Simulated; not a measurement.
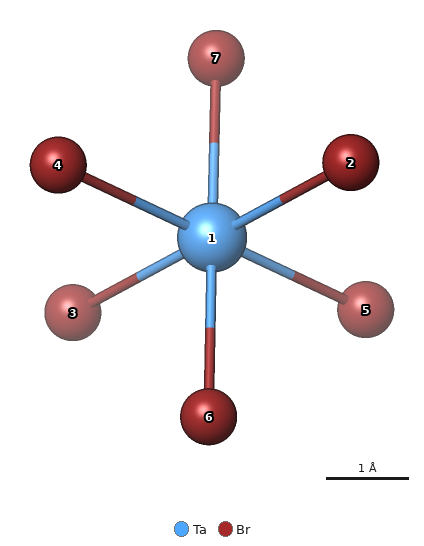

**Figure 1.** The input geometry (ball-and-stick view, seen at a tilt; atoms are numbered from 1 in the order of the input). Sticks mark near contacts. Bond lengths as drawn: Br–Ta 2.55 Å.

TaBr$_{6}$: geometry relaxation

The run: geometry relaxation of TaBr$_{6}$, multiplicity 2. Method and program: UKS r2SCAN-D4/def2-SVPD.

The geometry: r2SCAN-D4/def2-SVPD start. Figures and captions count atoms from 1; the log counts them from 0 in places.

What the program printed:
```
Functional definition: r2SCAN
  name "r2SCAN"
  cite "Furness, Kaplan, Ning, Perdew & Sun, J. Phys. Chem. Lett. 11, 8208 (2020) doi:10.1021/acs.jpclett.0c02405"
  cite "Furness, Kaplan, Ning, Perdew & Sun, J. Phys. Chem. Lett. 11, 9248 (2020) doi:10.1021/acs.jpclett.0c03077"
  parent r2scan
  parameter k0 = 0.174
  parameter k1 = 0.065
  parameter a1 = 4.9479
  exchange = r2scan_x(k0 = k0, k1 = k1, a1 = a1)
  correlation = r2scan_c
these checks for a lower state are left out or cut short: stability, starts, cluster_reference, orbital_swaps, neighbouring_geometries, increment
2950 factors; their error is unknown
mean field evaluation 1: about -421784.6039 eV, gradient 1.7e1 eV
mean field evaluation 2: about -421658.8188 eV, gradient 1.4e2 eV
mean field evaluation 4: about -421784.3047 eV, gradient 1.6e1 eV
mean field evaluation 8: about -421786.0325 eV, gradient 5.2e0 eV
mean field evaluation 16: about -421786.2197 eV, gradient 2.0e-1 eV
mean field -421786.22039569 eV, -15500.3577025732 hartree, gradient 2.7e-6 eV, S^2 0.754846; 0 other end points of the search recorded, 0 dependent functions left out
the calculation of the forces begins
reference -421786.22048188 eV, -15500.3577057406 hartree; 112, 111 occupied and 169, 170 virtual orbitals, 2950 factors
relax step   1: F+E_penalty+E_count = -421786.33697911 eV  Δ(F+E_penalty+E_count) = +0.000e0 eV  max|allowed force component| = 2.812e-1 eV/Å  Δτ_max = 0.0000 Å  (63 SCF iters, accepted)
these checks for a lower state are left out or cut short: stability, starts, cluster_reference, orbital_swaps, neighbouring_geometries, increment
2950 factors; their error is unknown
mean field -421786.21647300 eV, -15500.3575584167 hartree, gradient 2.3e-6 eV, S^2 0.754419; 0 other end points of the search recorded, 0 dependent functions left out
the calculation of the forces begins
reference -421786.21655850 eV, -15500.3575615588 hartree; 112, 111 occupied and 169, 170 virtual orbitals, 2950 factors
relax step   2: F+E_penalty+E_count = -421786.33437809 eV  Δ(F+E_penalty+E_count) = +2.601e-3 eV  max|allowed force component| = 3.188e-1 eV/Å  Δτ_max = 0.0419 Å  (33 SCF iters, rejected (line search))
these checks for a lower state are left out or cut short: stability, starts, cluster_reference, orbital_swaps, neighbouring_geometries, increment
2950 factors; their error is unknown
mean field evaluation 32: about -421786.3584 eV, gradient 2.7e1 eV
mean field -421786.23672733 eV, -15500.3583027498 hartree, gradient 3.3e-6 eV, S^2 0.754639; 0 other end points of the search recorded, 0 dependent functions left out
the calculation of the forces begins
reference -421786.23681321 eV, -15500.3583059057 hartree; 112, 111 occupied and 169, 170 virtual orbitals, 2950 factors
relax step   3: F+E_penalty+E_count = -421786.35394268 eV  Δ(F+E_penalty+E_count) = -1.696e-2 eV  max|allowed force component| = 1.153e-2 eV/Å  Δτ_max = 0.0196 Å  (27 SCF iters, accepted)
these checks for a lower state are left out or cut short: stability, starts, cluster_reference, orbital_swaps, neighbouring_geometries, increment
2950 factors; their error is unknown
mean field -421786.23609114 eV, -15500.3582793702 hartree, gradient 2.2e-6 eV, S^2 0.754645; 0 other end points of the search recorded, 0 dependent functions left out
the calculation of the forces begins
reference -421786.23617702 eV, -15500.3582825261 hartree; 112, 111 occupied and 169, 170 virtual orbitals, 2950 factors
relax step   4: F+E_penalty+E_count = -421786.35330402 eV  Δ(F+E_penalty+E_count) = +6.387e-4 eV  max|allowed force component| = 9.559e-2 eV/Å  Δτ_max = 0.0195 Å  (32 SCF iters, rejected (line search))
relax step   5: F+E_penalty+E_count = -421786.35394268 eV  Δ(F+E_penalty+E_count) = +0.000e0 eV  max|allowed force component| = 1.153e-2 eV/Å  Δτ_max = 0.0000 Å  (27 SCF iters, accepted)
```

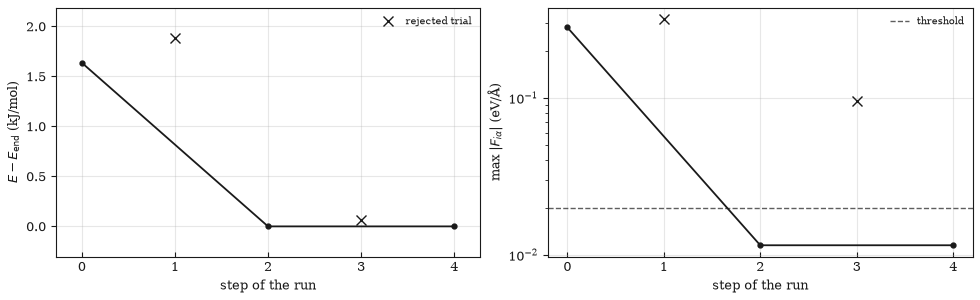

**Figure 2.** Progress of the relaxation, step by step (the first geometry is step 0 here and step 1 in the log).

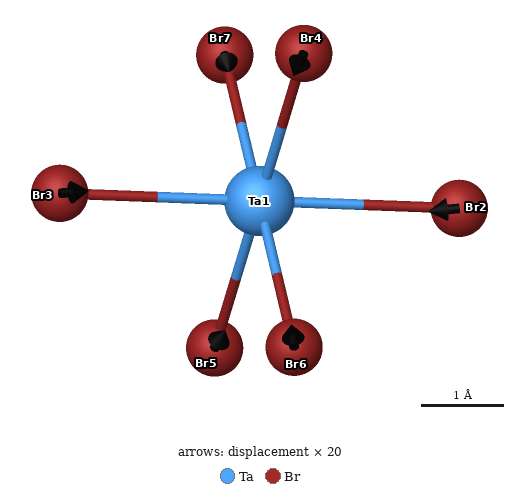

**Figure 3.** The starting structure with the displacements as black arrows, magnified 20 times (ball-and-stick view, seen at a tilt). The two geometries are laid on each other by the best rigid fit. The energy falls by 1.64 kJ/mol in 4 geometry steps. The largest force component goes from 0.28 to 0.012 eV/Å. The line search rejected the trial steps at points 1, 3 (counted from 0) and went back. The largest moves after the best rigid fit, 0.020 Å, are those of Br2, Br3, Br4, Br5, Br6 and Br7. Ta stays in place. Among the contacts that change: Ta1–Br2 2.552 → 2.533 Å. (Atoms are counted from 1 in the order of the input.)

```
Total energy: -421786.35402856 eV, -15500.3626134903 hartree
Atom 0 at    -0.000217    -0.000276     0.000013 Å, force    -0.002234    -0.002619     0.000378 eV/Å
Atom 1 at    -0.021365    -0.007313     2.533092 Å, force     0.009688    -0.007343    -0.010448 eV/Å
Atom 2 at     0.025766     0.010598    -2.532990 Å, force    -0.010721     0.006568     0.010054 eV/Å
Atom 3 at     2.532931     0.005585     0.016906 Å, force    -0.009479     0.008698     0.010231 eV/Å
Atom 4 at    -2.533266    -0.008120    -0.020713 Å, force     0.011493    -0.007661    -0.009849 eV/Å
Atom 5 at    -0.012418     2.532883     0.013433 Å, force     0.008978    -0.009172    -0.007188 eV/Å
Atom 6 at     0.008570    -2.533367    -0.009741 Å, force    -0.007724     0.011530     0.006821 eV/Å
Dipole moment:     0.000003    -0.000008    -0.000016 e Å
Checks for a lower state left out: stability, starts, cluster_reference, orbital_swaps, neighbouring_geometries, increment
```

Trajectory as extended XYZ (Å, eV, eV/Å), 5 frames, from step=1 to step=5:
```
7
Properties=species:S:1:pos:R:3:forces:R:3 step=1 energy=-421786.33698
Ta    0.0000    0.0000    0.0000   -0.0009  -0.0013   0.0001
Br   -0.0176   -0.0073    2.5524    0.0051  -0.0028  -0.2808
Br    0.0258    0.0137   -2.5523   -0.0080   0.0005   0.2809
Br    2.5524    0.0054    0.0193   -0.2812   0.0042   0.0017
Br   -2.5523   -0.0118   -0.0227    0.2808  -0.0005  -0.0019
Br   -0.0130    2.5524    0.0119    0.0065  -0.2810  -0.0039
Br    0.0047   -2.5525   -0.0085   -0.0022   0.2810   0.0039
7
Properties=species:S:1:pos:R:3:forces:R:3 step=2 energy=-421786.33438 accepted=F
Ta   -0.0002   -0.0003    0.0000   -0.0031  -0.0035   0.0005
Br   -0.0134   -0.0123    2.5117   -0.0159   0.0072   0.3168
Br    0.0182    0.0159   -2.5115    0.0151  -0.0078  -0.3174
Br    2.5113    0.0115    0.0242    0.3188  -0.0089  -0.0103
Br   -2.5118   -0.0143   -0.0282   -0.3157   0.0097   0.0101
Br   -0.0063    2.5114    0.0082   -0.0113   0.3187   0.0102
Br    0.0021   -2.5120   -0.0044    0.0120  -0.3154  -0.0100
7
Properties=species:S:1:pos:R:3:forces:R:3 step=3 energy=-421786.35394
Ta   -0.0002   -0.0003    0.0000   -0.0022  -0.0026   0.0004
Br   -0.0214   -0.0073    2.5331    0.0097  -0.0073  -0.0104
Br    0.0258    0.0106   -2.5330   -0.0107   0.0066   0.0101
Br    2.5329    0.0056    0.0169   -0.0095   0.0087   0.0102
Br   -2.5333   -0.0081   -0.0207    0.0115  -0.0077  -0.0098
Br   -0.0124    2.5329    0.0134    0.0090  -0.0092  -0.0072
Br    0.0086   -2.5334   -0.0097   -0.0077   0.0115   0.0068
7
Properties=species:S:1:pos:R:3:forces:R:3 step=4 energy=-421786.35330 accepted=F
Ta   -0.0124   -0.0154    0.0012   -0.0786  -0.0956   0.0088
Br   -0.0132    0.0028    2.5344    0.0024  -0.0173  -0.0198
Br    0.0340    0.0207   -2.5317   -0.0175  -0.0036   0.0063
Br    2.5226    0.0156    0.0159    0.0454  -0.0031   0.0082
Br   -2.5436    0.0020   -0.0217    0.0690  -0.0203  -0.0112
Br   -0.0041    2.5202    0.0125   -0.0016   0.0591  -0.0029
Br    0.0169   -2.5460   -0.0107   -0.0191   0.0808   0.0106
7
Properties=species:S:1:pos:R:3:forces:R:3 step=5 energy=-421786.35394
Ta   -0.0002   -0.0003    0.0000   -0.0022  -0.0026   0.0004
Br   -0.0214   -0.0073    2.5331    0.0097  -0.0073  -0.0104
Br    0.0258    0.0106   -2.5330   -0.0107   0.0066   0.0101
Br    2.5329    0.0056    0.0169   -0.0095   0.0087   0.0102
Br   -2.5333   -0.0081   -0.0207    0.0115  -0.0077  -0.0098
Br   -0.0124    2.5329    0.0134    0.0090  -0.0092  -0.0072
Br    0.0086   -2.5334   -0.0097   -0.0077   0.0115   0.0068
```

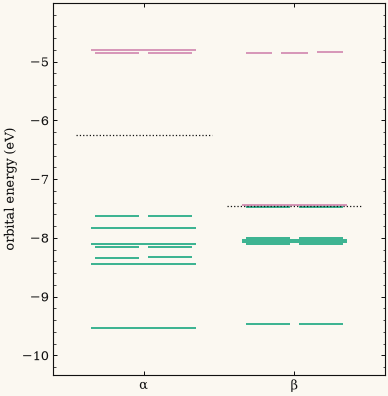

**Figure 4.** Orbital energies near the frontier for α and β spins; the dotted line parts filled from empty levels, and levels within 0.02 eV of each other stand side by side. α: highest filled −7.63 eV, lowest empty −4.85 eV, 2.78 eV apart; β: highest filled −7.47 eV, lowest empty −7.44 eV, 0.03 eV apart.

The run was set up as follows.

Input file:
```yaml
crystal:
  periodic: [false, false, false]
  atoms:
    - {symbol: Ta, position_ang: [0.000021, -0.000008, -0.000026]}
    - {symbol: Br, position_ang: [-0.017621, -0.007263, 2.552378]}
    - {symbol: Br, position_ang: [0.025771, 0.013718, -2.552309]}
    - {symbol: Br, position_ang: [2.552425, 0.005393, 0.019302]}
    - {symbol: Br, position_ang: [-2.552333, -0.011791, -0.022702]}
    - {symbol: Br, position_ang: [-0.012997, 2.552418, 0.011896]}
    - {symbol: Br, position_ang: [0.004734, -2.552477, -0.008539]}
basis:
  gaussian: {orbitals: def2-SVPD}
magnetization: {spin_polarized: true, initial_magnetization: 1}
hamiltonian: {xc: r2scan, dispersion: d4}
scf: {lower_state_search: "off"}
output: {orbitals: {seedname: orbitals}}
relax: {f_tol: 0.02, max_steps: 100}
```

Launched with:
```bash
dft run in.yaml --threads 4 --pin off --events-out ev --progress --plain --max-ram 4787MiB
```

Results in brief:

- outcome: converged
- total energy: −421786.3540 eV
- mean-field energy: −421786.2368 eV
- dispersion energy: −0.1172 eV
- ⟨S²⟩: 0.755
- HOMO (either spin): −7.47 eV
- LUMO (either spin): −7.44 eV
- largest force (length of the vector) at the end: 0.017 eV/Å
- dipole moment: 0.00 D
- hardware: 4 threads of Arm Neoverse V2, 23 GiB of memory available, shared host
- wall time: 2.2 min (CPU time 8.4 min)
- peak memory: 0.96 GiB
